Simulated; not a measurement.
# Simulated emission lines of YCu

YCu in the cubic space group Pm3̄m, with a = 3.458 Å. Computed with LDA (a plane-wave cutoff of 420 eV and 12 × 12 × 12 k-points); the density of states was taken on 16 × 16 × 16 k-points. Each emission line was made from the density of states around the emitting atom, broadened by 0.3 eV (Gaussian, full width), by the core hole's lifetime and by 0.03 eV more for each eV of depth, for the lifetime of the hole that is left in the band, without transition matrix elements; energies count from the Fermi level, not from the core level.

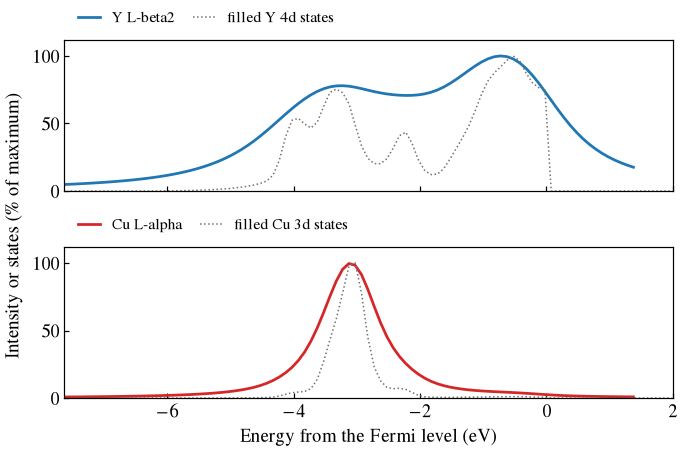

Maxima of at least 15 % of a line's height: Y L-beta2 at −3.2 eV (78 %) and −0.7 eV (100 %); Cu L-alpha at −3.1 eV. Each line shows only some of the states around its own atom: Y L-beta2 the d states of Y; Cu L-alpha the d states of Cu.

The run says nothing on whether this crystal structure is the stable one.

Measured cost: 3 s on 8 threads of AMD EPYC 7B13 (Zen 3), shared host (SCF and DOS, LDA, YCu, 2 atoms, k-mesh 12×12×12, cutoff 420 eV, dense mesh 16×16×16).
